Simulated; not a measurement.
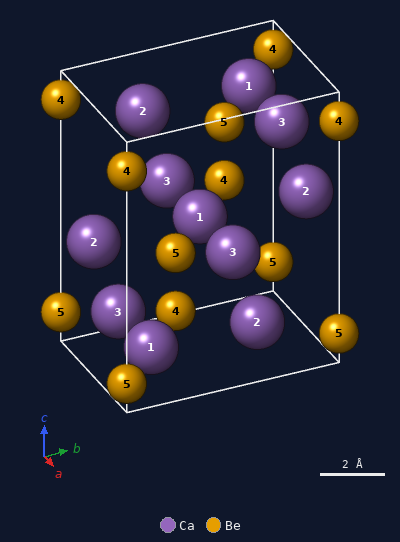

Figure 1. The input geometry (spheres-only view of the cell 3 times as large as that of the calculation, set on its symmetry axes, seen slightly off an axis; atoms are numbered from 1 in the order of the input).

Ca3Be2: geometry relaxation

- system: Ca3Be2 (R-3m, 5 atoms in the cell)
- method: DFT PBE, scalar-relativistic, plane waves, PAW, no spin polarisation

The structure was made by a generator, so it may or may not be a known phase. Figures and captions count atoms from 1; the log counts them from 0 in places.

### Input
```yaml
crystal:
  lattice:
    - [4.5884519036, 2.6491439417, 2.9414735114]
    - [-4.5884519036, 2.6491439417, 2.9414735114]
    - [0.0, -5.2982878834, 2.9414735114]
  atoms:
    - { symbol: Ca, position: [0.0, 0.5, 0.0] }
    - { symbol: Ca, position: [0.0, 0.0, 0.5] }
    - { symbol: Ca, position: [0.5, 0.0, 0.0] }
    - { symbol: Be, position: [0.8928716553, 0.8928716553, 0.8928716553] }
    - { symbol: Be, position: [0.1071283447, 0.1071283447, 0.1071283447] }
basis:
  ecutwfc: 420
kpoints:
  mp_grid: { grid: [6, 6, 6] }
hamiltonian:
  xc: pbe
scf:
  occupations: { method: gaussian, width: 0.1 }
output:
  forces: true
  stress: true
  eigenvalues: true
relax:
  adjacent_minimum: "off"
  f_tol: 0.01
  max_steps: 80
  cell: { stress_tol: 0.05 }
```

Run on 1 thread of Intel Xeon @ 2.70GHz, 189 GiB of memory available, shared host.

Launched with:
```bash
dft run input.yaml --threads 1 --pin off --max-ram 2560MiB --backend cpu --events-out ev --progress --plain --runs-dir out
```

### Log
```
Engine: dft, x86_64-unknown-linux-gnu
Pseudopotentials: kind: paw
Pseudopotential: Ca, paw, valence charge 10, recommended cutoff 420 eV (normal), Ca.paw
Pseudopotential: Be, paw, valence charge 2, recommended cutoff 420 eV (normal), Be.paw
Functional definition: PBE
  parameter kappa = 0.804
  parameter beta = 0.06672455060314922
  exchange = pbe_x(kappa = kappa, mu = beta*pi^2/3)
  correlation = pbe_c(beta = beta)
Crystal: 5 atoms, lattice volume = 214.530 Å³
Basis set: ecut = 420 eV, 4209 PW (Γ), exchange–correlation on 90×90×90 points (8 copies of the dense FFT grid, shifted against one another)
Bands: 22, of which v1, the nominal top of the filled ones, is band 17 counted from 1 (16 counted from 0)
Symmetry: 12 space group operations
Space group: R-3m (ITA 166), of the structure as read, at distance tolerance 6.0e-5 Å
k-points: 32 of 216
Non-local potential: Ca, projectors of the file, l = 0: 3, l = 1: 2, l = 2: 2
Non-local potential: Be, projectors of the file, l = 0: 2, l = 1: 2, l = 2: 1
PAW form: soft (Blöchl's): semilocal exchange-correlation on the pseudo side does not see the compensation charge
PAW one-centre angular grid: Ca, 110 points (default); XC on 64 Gauss nodes
PAW one-centre angular grid: Be, 110 points (default); XC on 64 Gauss nodes
Initial density: superposition of atomic densities (neutral atoms: chi_scale 0, normalization atom), corrected by the library's trained network
Initial wavefunctions: pseudopotential atomic-orbital guess
Functional: x = pbe(κ = 0.804, μ = 0.2195149727645171), c = pbe(β = 0.06672455060314922)
SCF iter   1: F=—  HF=-5631.944037 eV  |F-HF|=—  |Δ(HF+E_count)|=         —  Δρ=4.01e-3  dr2=5.91e-2  ethr=1.77e-3  ⟨swp⟩=8.8  Hψ=4093  notcnv=0
preconditioner: auto → LDOS  [metal: Δε(μ)=0.055 eV  Ē_g=2.699 eV  σ=0.100 eV  W_gap=0.29  n_scr=24 (ndim 8)  ℏωp=8.0 eV  f_vac=0.029  D(μ)=1.97/eV (n_scr^D=6)  β→1.0]
SCF iter   2: F=—  HF=-5631.940649 eV  |F-HF|=—  |Δ(HF+E_count)|=   3.39e-3  Δρ=1.65e-3  dr2=1.71e-2  ethr=1.74e-4  ⟨swp⟩=2.0  Hψ=1199  notcnv=0
SCF iter   3: F=—  HF=-5631.937744 eV  |F-HF|=—  |Δ(HF+E_count)|=   2.91e-3  Δρ=5.81e-4  dr2=2.02e-3  ethr=5.04e-5  ⟨swp⟩=2.0  Hψ=864  notcnv=0
SCF iter   4: F=—  HF=-5631.937620 eV  |F-HF|=—  |Δ(HF+E_count)|=   1.23e-4  Δρ=1.54e-4  dr2=1.10e-4  ethr=5.95e-6  ⟨swp⟩=2.0  Hψ=864  notcnv=0
SCF iter   5: F=—  HF=-5631.937626 eV  |F-HF|=—  |Δ(HF+E_count)|=   6.15e-6  Δρ=2.70e-5  dr2=3.22e-6  ethr=3.24e-7  ⟨swp⟩=2.0  Hψ=874  notcnv=0
SCF iter   6: F=—  HF=-5631.937504 eV  |F-HF|=—  |Δ(HF+E_count)|=   1.22e-4  Δρ=5.32e-6  dr2=8.80e-8  ethr=2.94e-10  ⟨swp⟩=6.3  Hψ=4299  notcnv=0
SCF iter   7: F=-5631.937504 eV  HF=-5631.937504 eV  |F-HF|=4.39e-9  |Δ(HF+E_count)|=   3.77e-8  Δρ=9.25e-7  dr2=2.10e-9  ethr=2.59e-10  ⟨swp⟩=2.3  Hψ=2759  notcnv=0
SCF 1 converged in 7 iterations: F = -5631.937504 eV  dr2 = 2.10e-9
  greatest PAW one-centre occupation: 0.995 electrons in one spin orbital (limit 2), on the Ca atom at site 2 (counted from 0), in its partial waves of l = 0
relax step   1: F+E_penalty+E_count = -5631.93750409 eV  Δ(F+E_penalty+E_count) = +0.000e0 eV  max|allowed force component| = 5.998e-3 eV/Å  Δτ_max = 0.0000 Å  P = -0.028 GPa  Ω = 214.530 Å³  (7 SCF iters, dr2 threshold 1.00e-7 eV, accepted)
Initial density: handed on by an earlier stage of this run
Initial wavefunctions: pseudopotential atomic-orbital guess (no wavefunctions were taken with the density)
iter 1 solved again at ethr=1.25e-6 eV; its pass at ethr=3.10e-3 eV (dr2=4.24e-4 eV) is discarded
SCF iter   1: F=—  HF=-5631.937637 eV  |F-HF|=—  |Δ(HF+E_count)|=         —  Δρ=1.67e-6  dr2=1.44e-8  ethr=1.25e-6  ⟨swp⟩=4.0  Hψ=5982  notcnv=0
eigensolver tolerance schedule: the retry pair's looser diagonalisation over-reported the residual by 29439.56 of it (diagonalisation noise at an unbounded share of the residual, at the tolerance the schedule requests for it); recorded, not acted on — ethr = c·dr2/N_el stays at c = 1.0e-1
preconditioner: auto → LDOS  [metal: Δε(μ)=0.030 eV  Ē_g=2.675 eV  σ=0.100 eV  W_gap=0.17  n_scr=24 (ndim 8)  ℏωp=8.0 eV  f_vac=0.018  D(μ)=2.20/eV (n_scr^D=6)  β→1.0]
SCF iter   2: F=—  HF=-5631.937504 eV  |F-HF|=—  |Δ(HF+E_count)|=   1.32e-4  Δρ=2.02e-6  dr2=2.80e-8  ethr=4.24e-11  ⟨swp⟩=3.7  Hψ=1842  notcnv=0
SCF iter   3: F=—  HF=-5631.937504 eV  |F-HF|=—  |Δ(HF+E_count)|=   4.85e-9  Δρ=6.27e-7  dr2=2.12e-9  ethr=4.24e-11  ⟨swp⟩=2.0  Hψ=866  notcnv=0
SCF iter   4: F=—  HF=-5631.937504 eV  |F-HF|=—  |Δ(HF+E_count)|=  8.64e-11  Δρ=1.16e-7  dr2=8.64e-11  ethr=6.23e-12  ⟨swp⟩=2.0  Hψ=859  notcnv=0
SCF iter   5: F=—  HF=-5631.937504 eV  |F-HF|=—  |Δ(HF+E_count)|=  1.55e-11  Δρ=1.29e-7  dr2=1.03e-10  ethr=1.00e-12  ⟨swp⟩=5.3  Hψ=2354  notcnv=0
SCF iter   6: F=-5631.937504 eV  HF=-5631.937504 eV  |F-HF|=0.00e0  |Δ(HF+E_count)|=  1.82e-11  Δρ=6.37e-9  dr2=1.74e-13  ethr=1.00e-12  ⟨swp⟩=3.3  Hψ=2320  notcnv=0
SCF 2 converged in 6 iterations: F = -5631.937504 eV  dr2 = 1.74e-13
relax step   2: F+E_penalty+E_count = -5631.93750409 eV  Δ(F+E_penalty+E_count) = -6.767e-10 eV  max|allowed force component| = 6.006e-3 eV/Å  Δτ_max = 0.0000 Å  P = -0.028 GPa  Ω = 214.530 Å³  stress off target by 2.89e-2 GPa  SCF on the basis re-selected at this cell (its energy is not comparable with the rows above)  (6 SCF iters)
```

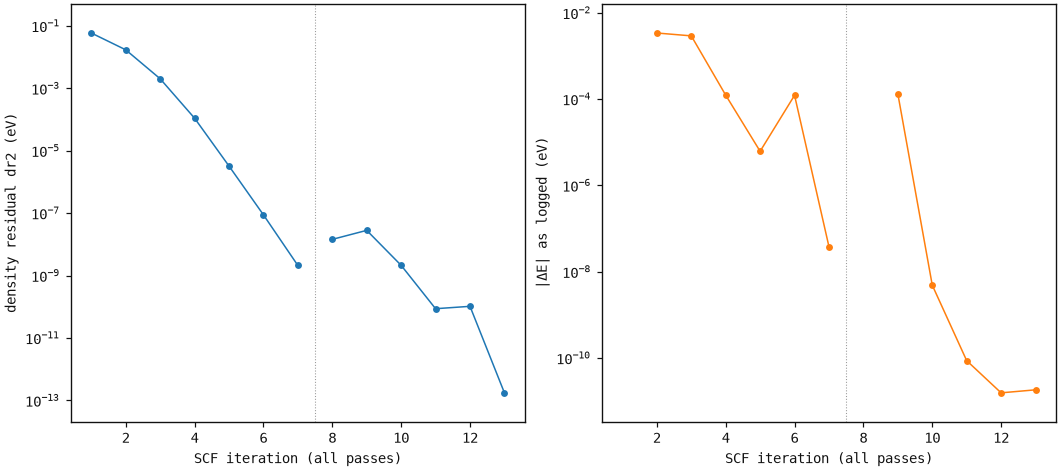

Figure 2. Convergence of the self-consistent field: density residual dr2 and size of the energy change against the SCF iteration. The dotted lines part the SCF passes of the relaxation: geometry steps, rejected trials and re-solves on a re-selected basis. The passes take 7 and 6 iterations.

```
basis re-selected at this cell: Δ(F+E_penalty+E_count) = -6.767e-10 eV, ΔP = -0.000 GPa vs the last step (what re-selecting the basis moved, of the pressure what is left beyond the Pulay correction that the steps carried, after the strain that the cell walked since its last selection, with what the two solves' SCF thresholds leave and, on support functions, any second-order correction that the steps lacked; it is no measure of the basis error at this ecutwfc). This SCF's stress stands 2.89e-2 GPa from its target on what of the cell is left free (relax.cell.stress_tol is 5.00e-2 GPa) and its largest allowed force component is 6.01e-3 eV/Å (relax.f_tol is 1.00e-2 eV/Å): within both
SCF converged after 6 iterations
Free energy (F): -5631.937504 eV
Harris-Foulkes:  -5631.937504 eV  (|F-HF|=0.00e0)
Internal energy: -5631.926482 eV  (E = F + TS)
E sigma→0 (E₀):  -5631.931993 eV
Entropy (-TS):   -0.011022 eV (-2.204 meV/atom)
Fermi energy:    2.559793 eV
--- Per-component energies (eV) ---
  E_band       = -606.444219
  E_kinetic    = 860.677701
  E_local      = -3183.760335  (includes V_loc(G=0)·N_el)
  E_nonlocal   = 202.040162
  E_hartree    = 1127.450287
  E_xc         = -442.741907
  E_vxc        = -543.837416  (∫ρ·V_xc dr)
  E_paw        = -2694.120808  (= ΣΔE_a)
  E_vpaw       = -196.464903  (= ΣTr[D̂ρ^β])
  E_aug_tail   = -0.000019  (compensation charges beyond the density's cutoff)
  E_ewald      = -1501.471563
  E_smearing   = -0.011022  (= −TS)
  E_closure    = 0.000000  (closes the sum)
  Σ components = -5631.937504   (vs F -5631.937504, Δ=0.00e0)
--- Forces (eV/Å), atoms counted from 1 ---
  atom   1  Ca     0.00000000    -0.00000000     0.00000000
  atom   2  Ca    -0.00000000     0.00000000     0.00000000
  atom   3  Ca    -0.00000000     0.00000000    -0.00000000
  atom   4  Be     0.00000000     0.00000000    -0.00600589
  atom   5  Be     0.00000000    -0.00000000     0.00600589
  max |Σ_I F_I| component: 1.85e-17 eV/Å
--- Stress (GPa, compression-positive) ---
       -0.028927       0.000000       0.000000
        0.000000      -0.028927       0.000000
        0.000000      -0.000000      -0.026555
  P = ⅓ Tr σ = -0.0281 GPa (-0.281 kbar)
--- Band table (eV; the first three rows and the last of 32) ---
  k-point 0: bands = ["-39.7894", "-39.7831", "-39.7831", "-20.8708", "-20.8614", "-20.8614", "-20.8162", "-20.8162", "-20.8098", "-20.6652", "-20.6652", "-20.6371", "-2.4468", "1.1217", "1.6139", "2.1205", "2.1205", "2.6106", "2.6106", "2.7542", "3.3469", "3.3469"]
  k-point 1: bands = ["-39.7890", "-39.7835", "-39.7831", "-20.8696", "-20.8606", "-20.8592", "-20.8179", "-20.8168", "-20.8104", "-20.6656", "-20.6642", "-20.6393", "-2.3692", "0.9033", "1.6416", "1.8567", "2.0334", "2.7597", "2.7791", "2.9060", "3.3730", "3.4368"]
  k-point 2: bands = ["-39.7881", "-39.7845", "-39.7831", "-20.8678", "-20.8577", "-20.8543", "-20.8220", "-20.8187", "-20.8114", "-20.6664", "-20.6615", "-20.6445", "-2.1857", "0.3792", "1.7186", "1.8238", "1.9208", "2.7810", "3.0729", "3.1289", "3.4073", "3.4991"]
  k-point 31: bands = ["-39.7869", "-39.7869", "-39.7820", "-20.8750", "-20.8750", "-20.8403", "-20.8328", "-20.8045", "-20.8045", "-20.6955", "-20.6388", "-20.6388", "-1.3451", "0.4411", "0.4761", "0.4761", "2.6266", "2.6266", "2.7778", "3.0381", "3.6799", "3.6799"]
--- Relaxed structure (1 steps of the walk, 1 accepted, 1 SCFs on fresh bases) ---
  F+E_penalty+E_count = -5631.93750409 eV   max|allowed force component| = 6.006e-3 eV/Å   (the final SCF, on the basis selected at the relaxed cell)
  cell:  # Å, volume = 214.5300 Å³
    - [4.588451903593842, 2.649143941703555, 2.9414735114]
    - [-4.588451903593842, 2.649143941703555, 2.9414735114]
    - [0.0, -5.298287883407111, 2.9414735114]
  atoms:
    - { symbol: Ca, position: [-2.7755575615628914e-17, 0.4999999999999999, 2.7755575615628914e-17] }
    - { symbol: Ca, position: [2.7755575615628914e-17, 2.7755575615628914e-17, 0.4999999999999999] }
    - { symbol: Ca, position: [0.4999999999999999, -2.7755575615628914e-17, 2.7755575615628914e-17] }
    - { symbol: Be, position: [0.8928716552999999, 0.8928716552999999, 0.8928716552999999] }
    - { symbol: Be, position: [0.10712834469999999, 0.10712834469999999, 0.10712834469999999] }
```

### Trajectory as extended XYZ (Å, eV, eV/Å), 2 frames, from step=1 to step=2
```
5
Lattice="4.5885 2.6491 2.9415 -4.5885 2.6491 2.9415 0.0000 -5.2983 2.9415" Properties=species:S:1:pos:R:3:forces:R:3 step=1 energy=-5631.93750 pressure_GPa=-0.03
Ca   -2.2942    1.3246    1.4707    0.0000   0.0000   0.0000
Ca    0.0000   -2.6491    1.4707    0.0000   0.0000   0.0000
Ca    2.2942    1.3246    1.4707    0.0000   0.0000   0.0000
Be    0.0000    0.0000    7.8791    0.0000   0.0000  -0.0060
Be    0.0000    0.0000    0.9453    0.0000   0.0000   0.0060
5
Lattice="4.5885 2.6491 2.9415 -4.5885 2.6491 2.9415 0.0000 -5.2983 2.9415" Properties=species:S:1:pos:R:3:forces:R:3 step=2 energy=-5631.93750 pressure_GPa=-0.03
Ca   -2.2942    1.3246    1.4707    0.0000   0.0000   0.0000
Ca    0.0000   -2.6491    1.4707    0.0000   0.0000   0.0000
Ca    2.2942    1.3246    1.4707    0.0000   0.0000   0.0000
Be    0.0000    0.0000    7.8791    0.0000   0.0000  -0.0060
Be    0.0000    0.0000    0.9453    0.0000   0.0000   0.0060
```

### Results in brief

| quantity | value |
| --- | --- |
| outcome | converged |
| space group (tolerance 0.01 Å) | R-3m (166) |
| electrons treated | 34 |
| free energy | −5631.9375 eV |
| Fermi energy | 2.560 eV |
| gap on the k-point mesh | none (metallic) |
| pressure | −0.03 GPa |
| final volume | 214.53 Å³ |
| largest force (length of the vector) at the end | 0.006 eV/Å |
| final cell | a = 6.060 Å, b = 6.060 Å, c = 6.060 Å, α = 98.43°, β = 98.43°, γ = 98.43° |
| wall time | 23 s |
| peak memory | 0.5 GiB |
